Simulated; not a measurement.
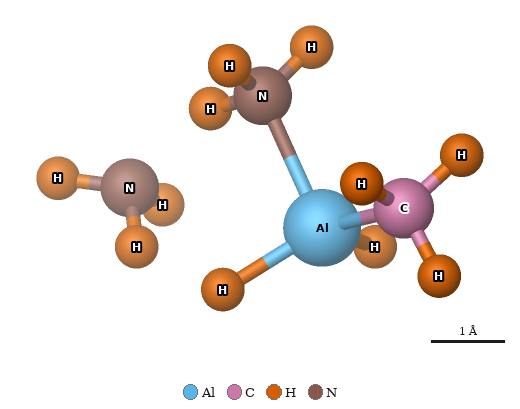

*The structure as given in the input (ball-and-stick view, seen at a tilt). Sticks mark near contacts.*

Bond lengths as drawn: Al–C 1.97 Å, Al–H 1.61 to 1.62 Å, Al–N 2.03 Å, C–H 1.10 Å and H–N 1.01 to 1.04 Å.

Nudged elastic band, with input and output: CH$_{11}$AlN$_{2}$

- system: CH$_{11}$AlN$_{2}$
- method: RKS PBE0-D4/def2-SVP

The input
```yaml
crystal:
  periodic: [false, false, false]
  atoms:
    - {symbol: Al, position_ang: [-0.214425, -0.560075, -0.792470]}
    - {symbol: C, position_ang: [0.384692, -2.418374, -1.078890]}
    - {symbol: H, position_ang: [0.163280, 0.542300, -1.906384]}
    - {symbol: H, position_ang: [-1.681651, -0.350272, -0.137657]}
    - {symbol: H, position_ang: [-1.246190, 2.916856, 1.751866]}
    - {symbol: N, position_ang: [-0.854089, 2.422834, 0.959960]}
    - {symbol: H, position_ang: [0.901113, -0.479061, 1.559699]}
    - {symbol: N, position_ang: [0.915046, 0.129822, 0.748904]}
    - {symbol: H, position_ang: [-0.171788, -2.888557, -1.896619]}
    - {symbol: H, position_ang: [1.444946, -2.478380, -1.348574]}
    - {symbol: H, position_ang: [0.233302, -3.049325, -0.196004]}
    - {symbol: H, position_ang: [-1.565254, 1.787592, 0.605512]}
    - {symbol: H, position_ang: [-0.680173, 3.104107, 0.230506]}
    - {symbol: H, position_ang: [0.487781, 1.038089, 1.009619]}
    - {symbol: H, position_ang: [1.883410, 0.282242, 0.490532]}
basis:
  gaussian: {orbitals: def2-SVP}
hamiltonian: {xc: pbe0, dispersion: d4}
neb:
  images: 5
  climbing: true
  max_iterations: 40
  initial_path: idpp
  final_atoms:
    - {symbol: Al, position_ang: [-0.452132, 0.678432, -0.049207]}
    - {symbol: C, position_ang: [0.794021, -2.798866, -0.869179]}
    - {symbol: H, position_ang: [0.039230, 0.908346, -1.558339]}
    - {symbol: H, position_ang: [-1.783210, -0.164647, 0.250334]}
    - {symbol: H, position_ang: [-1.541330, 2.622721, 1.266731]}
    - {symbol: N, position_ang: [-1.208725, 2.566388, 0.309657]}
    - {symbol: H, position_ang: [1.098350, -2.054328, -0.132968]}
    - {symbol: N, position_ang: [0.846966, 0.585286, 1.204324]}
    - {symbol: H, position_ang: [-0.124059, -2.469534, -1.355887]}
    - {symbol: H, position_ang: [1.578931, -2.914456, -1.616674]}
    - {symbol: H, position_ang: [0.618467, -3.753481, -0.372788]}
    - {symbol: H, position_ang: [-1.973031, 2.816416, -0.309555]}
    - {symbol: H, position_ang: [-0.471076, 3.254721, 0.200837]}
    - {symbol: H, position_ang: [0.751805, 0.044597, 2.049434]}
    - {symbol: H, position_ang: [1.825790, 0.678206, 0.983279]}
```

Hardware: 8 threads of Arm Neoverse V2, 23 GiB of memory available, shared host.

Command:
```bash
dft run in.yaml --threads 8 --pin off --events-out ev --progress --plain --max-ram 19148MiB
```

Log
```
Functional definition: PBE0
  name "PBE0"
  cite "Adamo & Barone, J. Chem. Phys. 110, 6158 (1999) doi:10.1063/1.478522"
  cite "Perdew, Burke & Ernzerhof, Phys. Rev. Lett. 77, 3865 (1996) doi:10.1103/PhysRevLett.77.3865"
  parent pbe
  parameter a = 0.25
  parameter kappa = 0.804
  parameter beta = 0.06672455060314922
  exchange = (1 - a)*pbe_x(kappa = kappa, mu = beta*pi^2/3) + a*exact_x
  correlation = pbe_c(beta = beta)
1249 factors; integrals over basis functions are off by at most 4.6e-4 eV
mean field evaluation 1: about -10769.9335 eV, gradient 7.3e1 eV
mean field evaluation 2: about -10765.1179 eV, gradient 8.3e1 eV
mean field evaluation 4: about -10781.1517 eV, gradient 1.4e0 eV
mean field evaluation 8: about -10781.1752 eV, gradient 1.3e-2 eV
mean field -10781.17524814 eV, -396.2008826259 hartree, gradient 2.7e-5 eV, S^2 0.000000; 0 other end points of the search recorded, 0 dependent functions left out
the calculation of the forces begins
reference -10781.17528002 eV, -396.2008837975 hartree; 22, 22 occupied and 93, 93 virtual orbitals, 1249 factors
1249 factors; integrals over basis functions are off by at most 9.4e-4 eV
mean field evaluation 16: about -10758.3302 eV, gradient 9.8e1 eV
mean field -10781.52605444 eV, -396.2137745200 hartree, gradient 9.7e-6 eV, S^2 0.000000; 0 other end points of the search recorded, 0 dependent functions left out
[... from here on the field's lines of each further geometry are left out, up to the last ...]
WARN: NEB end point (image 0): max|allowed force component| = 3.860e-1 eV/Å (the criterion of neb.relax_end_points is 1.000e-2). That is over neb.f_tol: it is no minimum, so the barrier can be far off. Relax it first
WARN: NEB end point (image 6): max|allowed force component| = 3.015e-1 eV/Å (the criterion of neb.relax_end_points is 1.000e-2). That is over neb.f_tol: it is no minimum, so the barrier can be far off. Relax it first
NEB iter   1: max|band force component| = 4.272e0 eV/Å  barrier→ = 5.2378 eV  barrier← = 5.5716 eV  Δτ_max = 0.2000 Å  (175 SCF iters)
NEB iter   2: max|band force component| = 3.968e0 eV/Å  barrier→ = 3.5376 eV  barrier← = 3.8714 eV  Δτ_max = 0.2000 Å  (138 SCF iters)
NEB iter   3: max|band force component| = 4.730e0 eV/Å  barrier→ = 2.3808 eV  barrier← = 2.7146 eV  Δτ_max = 0.1013 Å  (135 SCF iters)
NEB iter   4: max|band force component| = 1.838e0 eV/Å  barrier→ = 1.9966 eV  barrier← = 2.3304 eV  Δτ_max = 0.2000 Å  (134 SCF iters)
NEB iter   5: max|band force component| = 1.570e0 eV/Å  barrier→ = 1.7285 eV  barrier← = 2.0623 eV  Δτ_max = 0.2000 Å  (132 SCF iters)
NEB iter   6: max|band force component| = 1.039e0 eV/Å  barrier→ = 1.5915 eV  barrier← = 1.9253 eV  Δτ_max = 0.2000 Å  (132 SCF iters)
NEB iter   7: max|band force component| = 1.447e0 eV/Å  barrier→ = 1.4549 eV  barrier← = 1.7887 eV  Δτ_max = 0.1014 Å  (131 SCF iters)
NEB iter   8: max|band force component| = 6.975e-1 eV/Å  barrier→ = 1.1580 eV  barrier← = 1.4918 eV  Δτ_max = 0.2000 Å  (121 SCF iters)
NEB iter   9: max|band force component| = 2.983e0 eV/Å  barrier→ = 1.0698 eV  barrier← = 1.4036 eV  Δτ_max = 0.1002 Å  (123 SCF iters)
NEB iter  10: max|band force component| = 3.997e-1 eV/Å  barrier→ = 0.8499 eV  barrier← = 1.1837 eV  CI = image 3  Δτ_max = 0.1986 Å  (123 SCF iters)
NEB iter  11: max|band force component| = 8.536e-1 eV/Å  barrier→ = 1.1891 eV  barrier← = 1.5229 eV  CI = image 3  Δτ_max = 0.0993 Å  (127 SCF iters)
NEB iter  12: max|band force component| = 6.166e-1 eV/Å  barrier→ = 1.2237 eV  barrier← = 1.5575 eV  CI = image 3  Δτ_max = 0.0989 Å  (120 SCF iters)
NEB iter  13: max|band force component| = 5.662e-1 eV/Å  barrier→ = 1.3133 eV  barrier← = 1.6471 eV  CI = image 3  Δτ_max = 0.0496 Å  (127 SCF iters)
NEB iter  14: max|band force component| = 6.229e-1 eV/Å  barrier→ = 1.3171 eV  barrier← = 1.6509 eV  CI = image 3  Δτ_max = 0.0500 Å  (116 SCF iters)
NEB iter  15: max|band force component| = 3.788e-1 eV/Å  barrier→ = 1.2875 eV  barrier← = 1.6213 eV  CI = image 3  Δτ_max = 0.0783 Å  (115 SCF iters)
NEB iter  16: max|band force component| = 8.582e-2 eV/Å  barrier→ = 1.2717 eV  barrier← = 1.6055 eV  CI = image 3  Δτ_max = 0.0512 Å  (118 SCF iters)
NEB iter  17: max|band force component| = 7.700e-2 eV/Å  barrier→ = 1.2689 eV  barrier← = 1.6026 eV  CI = image 3  Δτ_max = 0.0347 Å  (118 SCF iters)
NEB iter  18: max|band force component| = 7.613e-2 eV/Å  barrier→ = 1.2687 eV  barrier← = 1.6025 eV  CI = image 3  Δτ_max = 0.0487 Å  (118 SCF iters)
the calculation of the forces begins
reference -10780.00772405 eV, -396.1579769070 hartree; 22, 22 occupied and 93, 93 virtual orbitals, 1250 factors
these checks for a lower state are left out or cut short: stability, starts, cluster_reference, orbital_swaps, neighbouring_geometries, increment
1251 factors; integrals over basis functions are off by at most 6.4e-4 eV
mean field -10780.89755009 eV, -396.1906774109 hartree, gradient 2.2e-6 eV, S^2 0.000000; 0 other end points of the search recorded, 0 dependent functions left out
the calculation of the forces begins
reference -10780.89758288 eV, -396.1906786160 hartree; 22, 22 occupied and 93, 93 virtual orbitals, 1251 factors
NEB iter  19: max|band force component| = 4.300e-2 eV/Å  barrier→ = 1.2680 eV  barrier← = 1.6018 eV  CI = image 3  CI's point: of a kind that is not told: the force calls were inconclusive, a negative curvature could not be distinguished from the path's own, the only one lies far off the path, or fixed occupations may fill a level only in part  Δτ_max = 0.0000 Å  (871 SCF iters)
```

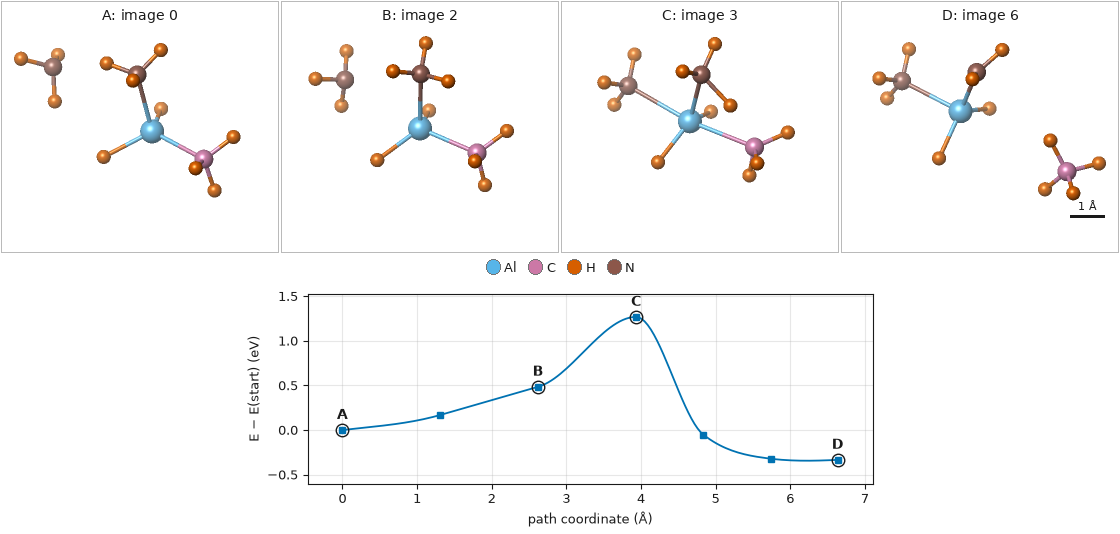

*Images of the last band (counted from 0; ball-and-stick, seen at a tilt) above the energy along the path; the line is a cubic interpolation that uses the forces.*

The highest image is number 3, 1.268 eV above the start and 1.602 eV above the end (the climbing image); the end lies 0.334 eV below the start. The path is 6.64 Å long. The band converged in 19 iterations. The end points carry forces over 0.1 eV/Å, so they aren't fully relaxed minima and the barriers are approximate.

```
Total energy: -10780.10348646 eV, -396.1614961106 hartree
Atom 0 at    -0.408353    -0.063912    -0.354367 Å, force    -0.006663    -0.000429    -0.000513 eV/Å
Atom 1 at     0.632577    -2.061425    -0.206635 Å, force    -0.021502     0.007690     0.003012 eV/Å
Atom 2 at    -0.029025     0.212184    -1.892025 Å, force    -0.000094     0.000557    -0.002132 eV/Å
Atom 3 at    -1.813149    -0.531884     0.269889 Å, force    -0.006861    -0.002501     0.001112 eV/Å
Atom 4 at    -1.465886     2.291319     0.668454 Å, force    -0.009467     0.006114    -0.000480 eV/Å
Atom 5 at    -1.148822     2.010672    -0.259345 Å, force     0.023647    -0.018201    -0.002198 eV/Å
Atom 6 at     1.013892    -0.864344     0.587371 Å, force    -0.011398     0.003092    -0.010668 eV/Å
Atom 7 at     1.000482     0.328658     0.973654 Å, force     0.042846    -0.004144    -0.021670 eV/Å
Atom 8 at    -0.159958    -2.369795    -0.915219 Å, force     0.007332     0.001307     0.002695 eV/Å
Atom 9 at     1.585423    -2.259138    -0.728032 Å, force     0.004375     0.000535     0.003488 eV/Å
Atom 10 at     0.548432    -2.765980     0.639695 Å, force     0.001394     0.000546     0.003939 eV/Å
Atom 11 at    -1.952952     2.076000    -0.883732 Å, force    -0.009905    -0.001232     0.000003 eV/Å
Atom 12 at    -0.467217     2.698860    -0.579007 Å, force    -0.001025     0.004584     0.003792 eV/Å
Atom 13 at     0.814643     0.471374     1.964271 Å, force    -0.007035    -0.009839     0.002404 eV/Å
Atom 14 at     1.849911     0.827210     0.715027 Å, force    -0.005643     0.011921     0.017218 eV/Å
Dipole moment:     0.009102     1.190962     0.415411 e Å
```

The last band as extended XYZ (Å, eV, eV/Å)
```
15
Properties=species:S:1:pos:R:3:forces:R:3 image=0 energy=-10781.37150
Al   -0.2144   -0.5601   -0.7925   -0.0604   0.0132  -0.0426
C     0.3847   -2.4184   -1.0789   -0.0508   0.2358   0.0535
H     0.1633    0.5423   -1.9064    0.0112   0.0336  -0.0402
H    -1.6817   -0.3503   -0.1377   -0.0460   0.0031   0.0141
H    -1.2462    2.9169    1.7519   -0.1129   0.1239   0.1782
N    -0.8541    2.4228    0.9600    0.3860  -0.2689   0.1032
H     0.9011   -0.4791    1.5597    0.0127  -0.1413   0.2275
N     0.9150    0.1298    0.7489   -0.1150  -0.1023  -0.1800
H    -0.1718   -2.8886   -1.8966   -0.1474  -0.1207  -0.2146
H     1.4449   -2.4784   -1.3486    0.2763  -0.0252  -0.0772
H     0.2333   -3.0493   -0.1960   -0.0431  -0.1711   0.2278
H    -1.5653    1.7876    0.6055   -0.2016  -0.1055  -0.0947
H    -0.6802    3.1041    0.2305    0.0024   0.1725  -0.1878
H     0.4878    1.0381    1.0096   -0.1732   0.3024   0.0745
H     1.8834    0.2822    0.4905    0.2619   0.0506  -0.0417
15
Properties=species:S:1:pos:R:3:forces:R:3 image=1 energy=-10781.20220
Al   -0.3079   -0.5604   -0.5990    0.0171  -0.0564  -0.0368
C     0.4078   -2.3762   -0.8779    0.0009  -0.0551  -0.0245
H    -0.0664    0.5383   -1.7617   -0.0021  -0.0033   0.0132
H    -1.7529   -0.4665    0.1221    0.0214  -0.0077  -0.0098
H    -1.5464    2.7731    1.2116   -0.0340   0.0669   0.0216
N    -0.8762    2.3836    0.5514    0.0360   0.0165   0.0841
H     1.2788   -0.6301    1.4899   -0.0593   0.0474   0.0944
N     0.9465    0.1115    0.8746   -0.0262   0.0360   0.0077
H    -0.1809   -2.9204   -1.6348    0.0170  -0.0538  -0.0253
H     1.4556   -2.3766   -1.2246    0.0119  -0.0359  -0.0192
H     0.3607   -2.9773    0.0479    0.0075  -0.0315  -0.0222
H    -1.4348    1.9096   -0.1618    0.0412  -0.0250   0.0579
H    -0.4428    3.1738    0.0746   -0.0130   0.0302   0.0293
H     0.3967    0.8180    1.3825   -0.0297   0.1151  -0.1221
H     1.7623    0.5994    0.5052    0.0114  -0.0436  -0.0481
15
Properties=species:S:1:pos:R:3:forces:R:3 image=2 energy=-10780.88604
Al   -0.3648   -0.3989   -0.4727    0.0013  -0.0792  -0.0315
C     0.4207   -2.2336   -0.5890   -0.0340  -0.0472  -0.0481
H    -0.0842    0.4253   -1.8329   -0.0127   0.0206   0.0072
H    -1.8244   -0.4368    0.2178    0.0007   0.0215  -0.0031
H    -1.4799    2.5337    0.9021   -0.0214   0.0693   0.0127
N    -1.0020    2.2098    0.0624    0.0322   0.0223   0.0320
H     1.5279   -0.7165    1.0964    0.1350   0.0452   0.1265
N     1.0222    0.1583    0.9592   -0.0043  -0.0199   0.0155
H    -0.1810   -2.8124   -1.3089    0.0098  -0.1281  -0.0532
H     1.4597   -2.2582   -0.9688   -0.0140  -0.0083  -0.0135
H     0.4004   -2.8099    0.3560   -0.0207   0.0037  -0.0144
H    -1.7360    2.0204   -0.6202    0.0364  -0.0348   0.0218
H    -0.4717    2.9954   -0.3125   -0.0160   0.0601   0.0147
H     0.6288    0.4511    1.8524   -0.0503   0.0429  -0.0400
H     1.6844    0.8721    0.6587   -0.0420   0.0320  -0.0264
15
Properties=species:S:1:pos:R:3:forces:R:3 image=3 energy=-10780.10346
Al   -0.4084   -0.0639   -0.3544   -0.0067  -0.0004  -0.0005
C     0.6326   -2.0614   -0.2066   -0.0215   0.0077   0.0030
H    -0.0290    0.2122   -1.8920   -0.0001   0.0006  -0.0021
H    -1.8131   -0.5319    0.2699   -0.0069  -0.0025   0.0011
H    -1.4659    2.2913    0.6685   -0.0095   0.0061  -0.0005
N    -1.1488    2.0107   -0.2593    0.0236  -0.0182  -0.0022
H     1.0139   -0.8643    0.5874   -0.0114   0.0031  -0.0107
N     1.0005    0.3287    0.9737    0.0428  -0.0041  -0.0217
H    -0.1600   -2.3698   -0.9152    0.0073   0.0013   0.0027
H     1.5854   -2.2591   -0.7280    0.0044   0.0005   0.0035
H     0.5484   -2.7660    0.6397    0.0014   0.0005   0.0039
H    -1.9530    2.0760   -0.8837   -0.0099  -0.0012   0.0000
H    -0.4672    2.6989   -0.5790   -0.0010   0.0046   0.0038
H     0.8146    0.4714    1.9643   -0.0070  -0.0098   0.0024
H     1.8499    0.8272    0.7150   -0.0056   0.0119   0.0172
15
Properties=species:S:1:pos:R:3:forces:R:3 image=4 energy=-10781.42249
Al   -0.4224    0.2206   -0.2787   -0.0170   0.2702   0.0686
C     0.8254   -2.2559    0.0287    0.1201  -0.1709   0.0604
H     0.0427    0.0589   -1.8120    0.0299  -0.0101   0.0730
H    -1.7253   -0.5367    0.2890    0.0688   0.0101   0.0139
H    -1.5732    2.3765    0.4473   -0.0489   0.0646  -0.0227
N    -1.2788    2.0667   -0.4783   -0.0683   0.0837  -0.0352
H     0.9727   -1.2544    0.4825   -0.0393  -0.3881  -0.1619
N     0.8381    0.7830    0.9380   -0.1175   0.3075  -0.0243
H    -0.0374   -2.3169   -0.6506    0.0472   0.1010   0.0779
H     1.7336   -2.4909   -0.5379    0.0753  -0.1837  -0.0041
H     0.6685   -2.9566    0.8560    0.0664  -0.2139   0.0028
H    -2.0733    2.0983   -1.1143   -0.0864   0.1138  -0.0346
H    -0.5603    2.7128   -0.8034   -0.0424   0.0619  -0.0184
H     0.7716    0.5980    1.9335    0.0088  -0.0284  -0.0050
H     1.8182    0.8963    0.7002    0.0034  -0.0176   0.0096
15
Properties=species:S:1:pos:R:3:forces:R:3 image=5 energy=-10781.69213
Al   -0.4585    0.3950   -0.2914   -0.0050   0.0197   0.0019
C     0.9951   -2.5183    0.2085    0.0109  -0.0340   0.0005
H     0.1014    0.1049   -1.7700   -0.0017   0.0174   0.0029
H    -1.7282   -0.4127    0.2755    0.0014   0.0174   0.0023
H    -1.7655    2.5674    0.2037   -0.0192   0.0267  -0.0110
N    -1.4013    2.1936   -0.6733   -0.0093   0.0198  -0.0015
H     1.1337   -1.5117    0.6290    0.0204  -0.0368   0.0081
N     0.7578    0.9608    0.9390   -0.0021   0.0192   0.0056
H     0.1317   -2.5157   -0.4712    0.0129  -0.0210   0.0072
H     1.8953   -2.8036   -0.3512    0.0123  -0.0386   0.0007
H     0.8129   -3.2309    1.0234    0.0139  -0.0380   0.0013
H    -2.1705    2.1354   -1.3413   -0.0121   0.0169  -0.0055
H    -0.7191    2.8646   -1.0278   -0.0155   0.0228  -0.0089
H     0.6683    0.7375    1.9250   -0.0040   0.0021  -0.0001
H     1.7467    1.0336    0.7222   -0.0027   0.0064  -0.0035
15
Properties=species:S:1:pos:R:3:forces:R:3 image=6 energy=-10781.70528
Al   -0.5175    0.5364   -0.3340   -0.0016  -0.0914  -0.0255
C     1.1914   -2.7730    0.3324    0.0179   0.0032   0.0180
H     0.1038    0.2479   -1.7841    0.0185   0.0014  -0.0601
H    -1.7700   -0.3142    0.1950   -0.0561  -0.0208   0.0184
H    -1.9525    2.6539    0.0601   -0.1241   0.1145   0.2008
N    -1.5151    2.2891   -0.7797    0.0967  -0.2207   0.0288
H     1.3297   -1.7700    0.7371    0.0190   0.2947   0.1009
N     0.6421    1.1127    0.9273   -0.1792   0.0059  -0.1678
H     0.2996   -2.7886   -0.2943   -0.2385   0.0058  -0.1664
H     2.0598   -3.0474   -0.2665    0.2298  -0.0724  -0.1603
H     1.0718   -3.4840    1.1501   -0.0323  -0.1879   0.2158
H    -2.2318    2.1732   -1.4889   -0.1897  -0.0036  -0.1800
H    -0.8519    2.9843   -1.1063    0.1496   0.1966  -0.0891
H     0.5182    0.9236    1.9094   -0.0113  -0.0593   0.2984
H     1.6223    1.2559    0.7423    0.3015   0.0340  -0.0319
```

Summary

| quantity | value |
| --- | --- |
| outcome | converged |
| barrier, forward | 1.268 eV |
| barrier, backward | 1.602 eV |
| dipole moment (one image of the band) | 6.06 D |
| wall time | 89 s (CPU time 10 min) |
| peak memory | 0.68 GiB |
